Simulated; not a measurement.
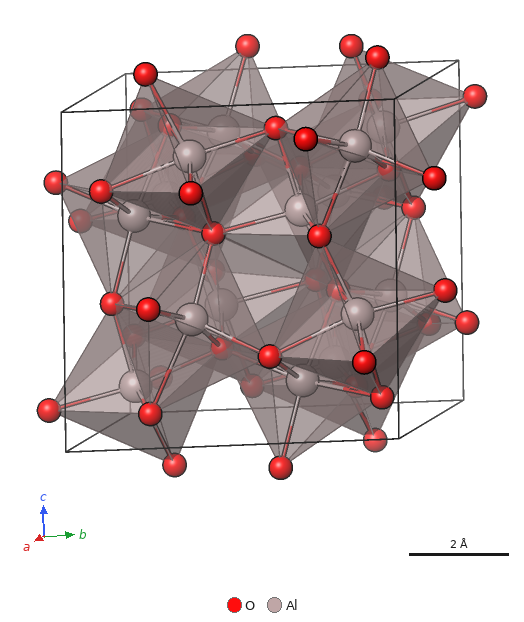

The structure as given in the input (polyhedral view of the cell of the calculation, seen slightly off an axis; polyhedra are completed across the faces of the cell). An atom can appear more than once, as a periodic image.

**Geometry relaxation of Al$_{3}$O$_{5}$ (charge +3) (part 1 of 3)**

- system: Al$_{3}$O$_{5}$ (defect cell, 40 atoms in the cell, total charge +3)
- method: DFT PBEsol, scalar-relativistic, plane waves, PAW, no spin polarisation

The structure derives from a Materials Project entry. It belongs to a series of runs on one base structure; here: O on a Al site (c), charge +3, atoms relaxed at the host's cell.

Input:
```yaml
crystal:
  lattice:
    - [-4.7738611789, -2.7561900367, 4.3382851438]
    - [4.7738611789, -2.7561900367, 4.3382851438]
    - [0.0, 5.5123800734, 4.3382851438]
  atoms:
    - { symbol: O, position: [0.1138027376, 0.1138027376, 0.1138027376] }
    - { symbol: Al, position: [0.6491570611, 0.6447508549, 0.1455171993] }
    - { symbol: Al, position: [0.6447508549, 0.1455171993, 0.6491570611] }
    - { symbol: Al, position: [0.1455171993, 0.6491570611, 0.6447508549] }
    - { symbol: Al, position: [0.3447331347, 0.3447331347, 0.3447331347] }
    - { symbol: Al, position: [0.8398697209, 0.8499159954, 0.3545271715] }
    - { symbol: Al, position: [0.8499159954, 0.3545271715, 0.8398697209] }
    - { symbol: Al, position: [0.3545271715, 0.8398697209, 0.8499159954] }
    - { symbol: Al, position: [0.6476467035, 0.6476467035, 0.6476467035] }
    - { symbol: Al, position: [0.14278836, 0.1481392801, 0.6448950847] }
    - { symbol: Al, position: [0.1481392801, 0.6448950847, 0.14278836] }
    - { symbol: Al, position: [0.6448950847, 0.14278836, 0.1481392801] }
    - { symbol: Al, position: [0.851584005, 0.851584005, 0.851584005] }
    - { symbol: Al, position: [0.3548227911, 0.360287123, 0.8560109461] }
    - { symbol: Al, position: [0.360287123, 0.8560109461, 0.3548227911] }
    - { symbol: Al, position: [0.8560109461, 0.3548227911, 0.360287123] }
    - { symbol: O, position: [0.4024660364, 0.5989452366, 0.7453727685] }
    - { symbol: O, position: [0.9030410292, 0.0979569185, 0.7523544138] }
    - { symbol: O, position: [0.9063591369, 0.5981409926, 0.2471543898] }
    - { symbol: O, position: [0.4198501737, 0.0956193154, 0.2721172624] }
    - { symbol: O, position: [0.3972299132, 0.2457936113, 0.6109185387] }
    - { symbol: O, position: [0.9021679243, 0.7509812981, 0.5953091331] }
    - { symbol: O, position: [0.9175610113, 0.238888692, 0.0934226173] }
    - { symbol: O, position: [0.4050412216, 0.757234768, 0.097625428] }
    - { symbol: O, position: [0.5989452366, 0.7453727685, 0.4024660364] }
    - { symbol: O, position: [0.0956193154, 0.2721172624, 0.4198501737] }
    - { symbol: O, position: [0.0979569185, 0.7523544138, 0.9030410292] }
    - { symbol: O, position: [0.5981409926, 0.2471543898, 0.9063591369] }
    - { symbol: O, position: [0.7453727685, 0.4024660364, 0.5989452366] }
    - { symbol: O, position: [0.2471543898, 0.9063591369, 0.5981409926] }
    - { symbol: O, position: [0.2721172624, 0.4198501737, 0.0956193154] }
    - { symbol: O, position: [0.7523544138, 0.9030410292, 0.0979569185] }
    - { symbol: O, position: [0.2457936113, 0.6109185387, 0.3972299132] }
    - { symbol: O, position: [0.757234768, 0.097625428, 0.4050412216] }
    - { symbol: O, position: [0.7509812981, 0.5953091331, 0.9021679243] }
    - { symbol: O, position: [0.238888692, 0.0934226173, 0.9175610113] }
    - { symbol: O, position: [0.6109185387, 0.3972299132, 0.2457936113] }
    - { symbol: O, position: [0.0934226173, 0.9175610113, 0.238888692] }
    - { symbol: O, position: [0.097625428, 0.4050412216, 0.757234768] }
    - { symbol: O, position: [0.5953091331, 0.9021679243, 0.7509812981] }
  host:
    lattice:
      - [2.3869305895, 1.3780950184, 4.3382851438]
      - [-2.3869305895, 1.3780950184, 4.3382851438]
      - [0.0, -2.7561900367, 4.3382851438]
    atoms:
      - { symbol: Al, position: [0.1479209717, 0.1479209717, 0.1479209717] }
      - { symbol: Al, position: [0.3520790283, 0.3520790283, 0.3520790283] }
      - { symbol: Al, position: [0.6479209717, 0.6479209717, 0.6479209717] }
      - { symbol: Al, position: [0.8520790283, 0.8520790283, 0.8520790283] }
      - { symbol: O, position: [0.9441401456, 0.5558598544, 0.25] }
      - { symbol: O, position: [0.4441401456, 0.75, 0.0558598544] }
      - { symbol: O, position: [0.5558598544, 0.25, 0.9441401456] }
      - { symbol: O, position: [0.25, 0.9441401456, 0.5558598544] }
      - { symbol: O, position: [0.75, 0.0558598544, 0.4441401456] }
      - { symbol: O, position: [0.0558598544, 0.4441401456, 0.75] }
total_charge: 3
basis:
  ecutwfc: 420
  xc_grid: 2
kpoints:
  mp_grid: { grid: [2, 2, 2], shift: [0.5, 0.5, 0.5] }
hamiltonian:
  xc: pbesol
scf:
  occupations: { method: gaussian, width: 0.01 }
output:
  forces: true
  stress: false
  eigenvalues: true
  charged_corrections:
    defect_position: [0.14792097, 0.14792097, 0.14792097]
    epsilon: [[9.717, 0.0, 0.0], [0.0, 9.717, 0.0], [0.0, 0.0, 11.8055]]
  write_density: true
  write_potential: true
  elf: true
  volumetric_format: npy
relax:
  adjacent_minimum: "off"
  f_tol: 0.025
  max_steps: 45
```

Hardware: 4 threads of Intel Xeon @ 2.50GHz (Skylake/Cascade Lake), 189 GiB of memory available, shared host.

Launch command:
```bash
dft run input.yaml --threads 4 --pin off --max-ram 10240MiB --backend cpu --events-out ev --progress --plain --runs-dir out
```

The program's output:
```
Engine: dft, x86_64-unknown-linux-gnu
Pseudopotentials: kind: paw
Pseudopotential: O, paw, valence charge 6, recommended cutoff 420 eV (normal), O.paw
Pseudopotential: Al, paw, valence charge 3, recommended cutoff 420 eV (normal), Al.paw
Functional definition: PBEsol
  exchange = pbesol_x
  correlation = pbesol_c
Crystal: 40 atoms, lattice volume = 342.490 Å³
Basis set: ecut = 420 eV, 6681 PW (Γ), exchange–correlation on 96×96×96 points (8 copies of the dense FFT grid, shifted against one another)
Bands: 136, of which v1, the nominal top of the filled ones, is band 96 counted from 1 (95 counted from 0)
Symmetry: 3 space group operations
Space group: R3 (ITA 146), of the structure as read, at distance tolerance 7.0e-5 Å
k-points: 2 of 8 (time reversal used)
Non-local potential: O, projectors of the file, l = 0: 2, l = 1: 2, l = 2: 1
Non-local potential: Al, projectors of the file, l = 0: 2, l = 1: 2, l = 2: 1
PAW form: soft (Blöchl's): semilocal exchange-correlation on the pseudo side does not see the compensation charge
PAW frozen core: O, regenerated for the run's functional, and the local potential with it (the file was generated under x = pbe(κ = 0.804, μ = 0.2195149727645171), c = pbe(β = 0.06672455060314922))
PAW frozen core: Al, regenerated for the run's functional, and the local potential with it (the file was generated under x = pbe(κ = 0.804, μ = 0.2195149727645171), c = pbe(β = 0.06672455060314922))
PAW one-centre angular grid: O, 110 points (default); XC on 64 Gauss nodes
PAW one-centre angular grid: Al, 110 points (default); XC on 64 Gauss nodes
Initial density: superposition of atomic densities (neutral atoms scaled as one to the charged cell's electrons: chi_scale 0, normalization atom), corrected by the library's trained network
Initial wavefunctions: pseudopotential atomic-orbital guess
Functional: x = pbesol(κ = 0.804, μ = 0.12345679012345678), c = pbesol(β = 0.046)
SCF iter   1: F=—  HF=-21960.642224 eV  |F-HF|=—  |Δ(HF+E_count)|=         —  Δρ=4.27e-2  dr2=7.53e0  ethr=1.77e-3  ⟨swp⟩=7.0  Hψ=1288  notcnv=0  defer=19
preconditioner: auto → Resta (q_TF=auto, 2.477 Å⁻¹)  ε∞=3.7  [insulator: Δε(μ)=0.111 eV  Ē_g=16.837 eV  σ=0.010 eV  W_gap=1.00  n_scr=86 (ndim 8)  ℏωp=27.8 eV  f_vac=0.000  D(μ)=0.00/eV (n_scr^D=0)  ε∞_Penn≈3.7]
SCF iter   2: F=—  HF=-21959.337456 eV  |F-HF|=—  |Δ(HF+E_count)|=    1.30e0  Δρ=1.52e-2  dr2=1.44e0  ethr=1.77e-3  ⟨swp⟩=2.0  Hψ=324  notcnv=0  defer=72
SCF iter   3: F=—  HF=-21959.133548 eV  |F-HF|=—  |Δ(HF+E_count)|=   2.04e-1  Δρ=1.53e-2  dr2=8.20e-1  ethr=7.49e-4  ⟨swp⟩=2.0  Hψ=322  notcnv=0  defer=72
SCF iter   4: F=—  HF=-21959.087495 eV  |F-HF|=—  |Δ(HF+E_count)|=   4.61e-2  Δρ=5.24e-3  dr2=7.93e-2  ethr=4.27e-4  ⟨swp⟩=2.0  Hψ=207  notcnv=0  defer=72
SCF iter   5: F=—  HF=-21959.084881 eV  |F-HF|=—  |Δ(HF+E_count)|=   2.61e-3  Δρ=4.43e-3  dr2=9.74e-2  ethr=4.13e-5  ⟨swp⟩=2.0  Hψ=208  notcnv=0  defer=72
SCF iter   6: F=—  HF=-21959.078472 eV  |F-HF|=—  |Δ(HF+E_count)|=   6.41e-3  Δρ=3.30e-3  dr2=5.58e-2  ethr=4.13e-5  ⟨swp⟩=1.0  Hψ=200  notcnv=0  defer=72
SCF iter   7: F=—  HF=-21959.073574 eV  |F-HF|=—  |Δ(HF+E_count)|=   4.90e-3  Δρ=1.50e-3  dr2=1.18e-2  ethr=2.90e-5  ⟨swp⟩=1.0  Hψ=200  notcnv=0  defer=72
SCF iter   8: F=—  HF=-21959.071829 eV  |F-HF|=—  |Δ(HF+E_count)|=   1.75e-3  Δρ=1.64e-4  dr2=1.08e-4  ethr=6.16e-6  ⟨swp⟩=1.0  Hψ=200  notcnv=0  defer=72
SCF iter   9: F=—  HF=-21959.071872 eV  |F-HF|=—  |Δ(HF+E_count)|=   4.32e-5  Δρ=1.06e-4  dr2=5.38e-5  ethr=5.63e-8  ⟨swp⟩=2.5  Hψ=299  notcnv=0  defer=72
SCF iter  10: F=-21959.071858 eV  HF=-21959.071868 eV  |F-HF|=9.07e-6  |Δ(HF+E_count)|=   4.51e-6  Δρ=4.41e-5  dr2=9.59e-6  ethr=8.14e-9  ⟨swp⟩=19.0  Hψ=2701  notcnv=0
SCF 1 converged in 10 iterations: F = -21959.071858 eV  dr2 = 9.59e-6
  greatest PAW one-centre occupation: 0.901 electrons in one spin orbital (limit 2), on the O atom at site 0 (counted from 0), in its partial waves of l = 0
relax step   1: F+E_penalty+E_count = -21959.07185846 eV  Δ(F+E_penalty+E_count) = +0.000e0 eV  max|allowed force component| = 2.734e-1 eV/Å  Δτ_max = 0.0000 Å  (10 SCF iters, dr2 threshold 1.56e-5 eV, accepted)
Initial density: handed on by an earlier stage of this run
Initial wavefunctions: those handed on with the density
iter 1 solved again at ethr=1.46e-5 eV; its pass at ethr=3.10e-3 eV (dr2=2.80e-2 eV) is discarded
SCF iter   1: F=—  HF=-21959.090834 eV  |F-HF|=—  |Δ(HF+E_count)|=         —  Δρ=2.79e-3  dr2=2.83e-2  ethr=1.46e-5  ⟨swp⟩=2.0  Hψ=652  notcnv=0  defer=72
preconditioner: auto → Resta (q_TF=auto, 2.477 Å⁻¹)  ε∞=3.8  [insulator: Δε(μ)=0.103 eV  Ē_g=16.754 eV  σ=0.010 eV  W_gap=1.00  n_scr=86 (ndim 8)  ℏωp=27.8 eV  f_vac=0.000  D(μ)=0.00/eV (n_scr^D=0)  ε∞_Penn≈3.8]
SCF iter   2: F=—  HF=-21959.087617 eV  |F-HF|=—  |Δ(HF+E_count)|=   3.22e-3  Δρ=1.08e-3  dr2=4.45e-3  ethr=1.46e-5  ⟨swp⟩=2.0  Hψ=208  notcnv=0  defer=72
SCF iter   3: F=—  HF=-21959.086327 eV  |F-HF|=—  |Δ(HF+E_count)|=   1.29e-3  Δρ=2.55e-4  dr2=1.75e-4  ethr=2.32e-6  ⟨swp⟩=3.0  Hψ=332  notcnv=0  defer=72
SCF iter   4: F=—  HF=-21959.086289 eV  |F-HF|=—  |Δ(HF+E_count)|=   3.77e-5  Δρ=4.18e-5  dr2=7.40e-6  ethr=9.11e-8  ⟨swp⟩=2.5  Hψ=368  notcnv=0  defer=72
iter 5 did not close the SCF: its close was put off for the readings that it lacked (scf_convergence_deferred on its scf_iter line)
SCF iter   5: F=-21959.086288 eV  HF=-21959.086288 eV  |F-HF|=7.06e-8  |Δ(HF+E_count)|=   8.27e-7  Δρ=1.00e-5  dr2=2.29e-7  ethr=3.85e-9  ⟨swp⟩=2.0  Hψ=363  notcnv=0  defer=72
SCF iter   6: F=-21959.086288 eV  HF=-21959.086288 eV  |F-HF|=2.56e-9  |Δ(HF+E_count)|=   1.02e-8  Δρ=2.08e-6  dr2=1.04e-8  ethr=1.19e-10  ⟨swp⟩=15.0  Hψ=2103  notcnv=0
SCF 2 converged in 6 iterations: F = -21959.086288 eV  dr2 = 1.04e-8
  greatest PAW one-centre occupation: 0.900 electrons in one spin orbital (limit 2), on the O atom at site 0 (counted from 0), in its partial waves of l = 0
relax step   2: F+E_penalty+E_count = -21959.08628810 eV  Δ(F+E_penalty+E_count) = -1.443e-2 eV  max|allowed force component| = 2.296e-1 eV/Å  Δτ_max = 0.0137 Å  (6 SCF iters, dr2 threshold 4.67e-6 eV, accepted)
SCF iter   1: F=—  HF=-21959.113445 eV  |F-HF|=—  |Δ(HF+E_count)|=         —  Δρ=5.18e-3  dr2=6.53e-2  ethr=3.02e-4  ⟨swp⟩=2.0  Hψ=506  notcnv=0  defer=71
preconditioner: auto → Resta (q_TF=auto, 2.477 Å⁻¹)  ε∞=3.8  [insulator: Δε(μ)=0.112 eV  Ē_g=16.759 eV  σ=0.010 eV  W_gap=1.00  n_scr=86 (ndim 8)  ℏωp=27.8 eV  f_vac=0.000  D(μ)=0.00/eV (n_scr^D=0)  ε∞_Penn≈3.8]
SCF iter   2: F=—  HF=-21959.103864 eV  |F-HF|=—  |Δ(HF+E_count)|=   9.58e-3  Δρ=2.15e-3  dr2=1.15e-2  ethr=3.40e-5  ⟨swp⟩=2.0  Hψ=322  notcnv=0  defer=71
SCF iter   3: F=—  HF=-21959.101949 eV  |F-HF|=—  |Δ(HF+E_count)|=   1.91e-3  Δρ=3.76e-4  dr2=2.97e-4  ethr=5.98e-6  ⟨swp⟩=2.0  Hψ=350  notcnv=0  defer=72
SCF iter   4: F=—  HF=-21959.101258 eV  |F-HF|=—  |Δ(HF+E_count)|=   6.91e-4  Δρ=5.85e-5  dr2=1.54e-5  ethr=1.55e-7  ⟨swp⟩=2.5  Hψ=353  notcnv=0  defer=72
iter 5 did not close the SCF: its close was put off for the readings that it lacked (scf_convergence_deferred on its scf_iter line)
SCF iter   5: F=-21959.101256 eV  HF=-21959.101256 eV  |F-HF|=3.93e-7  |Δ(HF+E_count)|=   1.76e-6  Δρ=1.80e-5  dr2=7.36e-7  ethr=8.03e-9  ⟨swp⟩=2.0  Hψ=335  notcnv=0  defer=72
SCF iter   6: F=-21959.101256 eV  HF=-21959.101256 eV  |F-HF|=7.87e-9  |Δ(HF+E_count)|=   3.28e-8  Δρ=4.11e-6  dr2=3.96e-8  ethr=3.83e-10  ⟨swp⟩=16.0  Hψ=2241  notcnv=0
SCF 3 converged in 6 iterations: F = -21959.101256 eV  dr2 = 3.96e-8
  greatest PAW one-centre occupation: 0.898 electrons in one spin orbital (limit 2), on the O atom at site 0 (counted from 0), in its partial waves of l = 0
relax step   3: F+E_penalty+E_count = -21959.10125605 eV  Δ(F+E_penalty+E_count) = -1.497e-2 eV  max|allowed force component| = 1.067e-1 eV/Å  Δτ_max = 0.0168 Å  (6 SCF iters, dr2 threshold 3.30e-6 eV, accepted)
SCF iter   1: F=—  HF=-21959.133082 eV  |F-HF|=—  |Δ(HF+E_count)|=         —  Δρ=1.24e-2  dr2=2.45e-1  ethr=1.37e-3  ⟨swp⟩=2.5  Hψ=417  notcnv=0  defer=72
preconditioner: auto → Resta (q_TF=auto, 2.477 Å⁻¹)  ε∞=3.8  [insulator: Δε(μ)=0.106 eV  Ē_g=16.759 eV  σ=0.010 eV  W_gap=1.00  n_scr=86 (ndim 8)  ℏωp=27.8 eV  f_vac=0.000  D(μ)=0.00/eV (n_scr^D=0)  ε∞_Penn≈3.8]
SCF iter   2: F=—  HF=-21959.095829 eV  |F-HF|=—  |Δ(HF+E_count)|=   3.73e-2  Δρ=5.89e-3  dr2=6.14e-2  ethr=1.27e-4  ⟨swp⟩=2.0  Hψ=460  notcnv=0  defer=72
SCF iter   3: F=—  HF=-21959.085183 eV  |F-HF|=—  |Δ(HF+E_count)|=   1.06e-2  Δρ=6.15e-4  dr2=1.30e-3  ethr=3.20e-5  ⟨swp⟩=3.0  Hψ=406  notcnv=0  defer=72
SCF iter   4: F=—  HF=-21959.084241 eV  |F-HF|=—  |Δ(HF+E_count)|=   9.42e-4  Δρ=1.03e-4  dr2=3.82e-5  ethr=6.75e-7  ⟨swp⟩=2.0  Hψ=400  notcnv=0  defer=72
iter 5 did not close the SCF: its close was put off for the readings that it lacked (scf_convergence_deferred on its scf_iter line)
SCF iter   5: F=-21959.084235 eV  HF=-21959.084235 eV  |F-HF|=8.79e-7  |Δ(HF+E_count)|=   5.81e-6  Δρ=2.82e-5  dr2=1.76e-6  ethr=1.99e-8  ⟨swp⟩=2.5  Hψ=333  notcnv=0  defer=72
SCF iter   6: F=-21959.084235 eV  HF=-21959.084235 eV  |F-HF|=8.68e-8  |Δ(HF+E_count)|=   2.28e-7  Δρ=6.18e-6  dr2=1.33e-7  ethr=9.14e-10  ⟨swp⟩=16.5  Hψ=2327  notcnv=0
SCF 4 converged in 6 iterations: F = -21959.084235 eV  dr2 = 1.33e-7
  greatest PAW one-centre occupation: 0.895 electrons in one spin orbital (limit 2), on the O atom at site 0 (counted from 0), in its partial waves of l = 0
relax step   4: F+E_penalty+E_count = -21959.08423516 eV  Δ(F+E_penalty+E_count) = +1.702e-2 eV  max|allowed force component| = 7.941e-1 eV/Å  Δτ_max = 0.0534 Å  (6 SCF iters, dr2 threshold 2.46e-6 eV, rejected (line search))
SCF iter   1: F=—  HF=-21959.134699 eV  |F-HF|=—  |Δ(HF+E_count)|=         —  Δρ=8.89e-3  dr2=1.23e-1  ethr=6.03e-4  ⟨swp⟩=2.0  Hψ=476  notcnv=0  defer=72
preconditioner: auto → Resta (q_TF=auto, 2.477 Å⁻¹)  ε∞=3.8  [insulator: Δε(μ)=0.104 eV  Ē_g=16.752 eV  σ=0.010 eV  W_gap=1.00  n_scr=86 (ndim 8)  ℏωp=27.8 eV  f_vac=0.000  D(μ)=0.00/eV (n_scr^D=0)  ε∞_Penn≈3.8]
SCF iter   2: F=—  HF=-21959.114003 eV  |F-HF|=—  |Δ(HF+E_count)|=   2.07e-2  Δρ=4.09e-3  dr2=2.91e-2  ethr=6.41e-5  ⟨swp⟩=2.0  Hψ=464  notcnv=0  defer=72
SCF iter   3: F=—  HF=-21959.108581 eV  |F-HF|=—  |Δ(HF+E_count)|=   5.42e-3  Δρ=4.70e-4  dr2=6.14e-4  ethr=1.52e-5  ⟨swp⟩=3.0  Hψ=404  notcnv=0  defer=72
SCF iter   4: F=—  HF=-21959.108437 eV  |F-HF|=—  |Δ(HF+E_count)|=   1.44e-4  Δρ=8.21e-5  dr2=2.55e-5  ethr=3.20e-7  ⟨swp⟩=2.0  Hψ=400  notcnv=0  defer=72
SCF iter   5: F=—  HF=-21959.107795 eV  |F-HF|=—  |Δ(HF+E_count)|=   6.42e-4  Δρ=2.31e-5  dr2=1.16e-6  ethr=1.33e-8  ⟨swp⟩=2.5  Hψ=356  notcnv=0  defer=72
SCF iter   6: F=-21959.107795 eV  HF=-21959.107795 eV  |F-HF|=3.31e-8  |Δ(HF+E_count)|=   7.65e-8  Δρ=3.93e-6  dr2=6.06e-8  ethr=5.21e-11  ⟨swp⟩=17.5  Hψ=2224  notcnv=0
SCF 5 converged in 6 iterations: F = -21959.107795 eV  dr2 = 6.06e-8
  greatest PAW one-centre occupation: 0.896 electrons in one spin orbital (limit 2), on the O atom at site 0 (counted from 0), in its partial waves of l = 0
relax step   5: F+E_penalty+E_count = -21959.10779479 eV  Δ(F+E_penalty+E_count) = -6.539e-3 eV  max|allowed force component| = 3.097e-2 eV/Å  Δτ_max = 0.0184 Å  (6 SCF iters, accepted)
SCF iter   1: F=—  HF=-21959.109316 eV  |F-HF|=—  |Δ(HF+E_count)|=         —  Δρ=1.20e-3  dr2=2.46e-3  ethr=3.44e-5  ⟨swp⟩=3.0  Hψ=530  notcnv=0  defer=72
preconditioner: auto → Resta (q_TF=auto, 2.477 Å⁻¹)  ε∞=3.8  [insulator: Δε(μ)=0.105 eV  Ē_g=16.753 eV  σ=0.010 eV  W_gap=1.00  n_scr=86 (ndim 8)  ℏωp=27.8 eV  f_vac=0.000  D(μ)=0.00/eV (n_scr^D=0)  ε∞_Penn≈3.8]
SCF iter   2: F=—  HF=-21959.108966 eV  |F-HF|=—  |Δ(HF+E_count)|=   3.50e-4  Δρ=5.66e-4  dr2=5.69e-4  ethr=1.28e-6  ⟨swp⟩=2.0  Hψ=320  notcnv=0  defer=72
SCF iter   3: F=—  HF=-21959.108878 eV  |F-HF|=—  |Δ(HF+E_count)|=   8.84e-5  Δρ=6.51e-5  dr2=1.38e-5  ethr=2.97e-7  ⟨swp⟩=2.0  Hψ=352  notcnv=0  defer=72
SCF iter   4: F=—  HF=-21959.108220 eV  |F-HF|=—  |Δ(HF+E_count)|=   6.57e-4  Δρ=1.24e-5  dr2=3.16e-7  ethr=7.19e-9  ⟨swp⟩=2.0  Hψ=362  notcnv=0  defer=72
iter 5 did not close the SCF: its close was put off for the readings that it lacked (scf_convergence_deferred on its scf_iter line)
SCF iter   5: F=-21959.108220 eV  HF=-21959.108220 eV  |F-HF|=1.89e-8  |Δ(HF+E_count)|=   2.39e-8  Δρ=3.20e-6  dr2=3.16e-8  ethr=1.65e-10  ⟨swp⟩=2.0  Hψ=344  notcnv=0  defer=72
SCF iter   6: F=-21959.108220 eV  HF=-21959.108220 eV  |F-HF|=3.20e-10  |Δ(HF+E_count)|=  7.17e-10  Δρ=6.01e-7  dr2=8.55e-10  ethr=1.64e-11  ⟨swp⟩=12.5  Hψ=1848  notcnv=0
SCF 6 converged in 6 iterations: F = -21959.108220 eV  dr2 = 8.55e-10
relax step   6: F+E_penalty+E_count = -21959.10822044 eV  Δ(F+E_penalty+E_count) = -4.257e-4 eV  max|allowed force component| = 1.571e-2 eV/Å  Δτ_max = 0.0046 Å  (6 SCF iters, accepted)
```

Cost: the PBEsol relaxation behind this (40 atoms in its input) needed 41 s of wall time on 4 threads of Intel Xeon at 2.5 GHz (Skylake/Cascade Lake). The machine was shared with other jobs. The program was a development build.
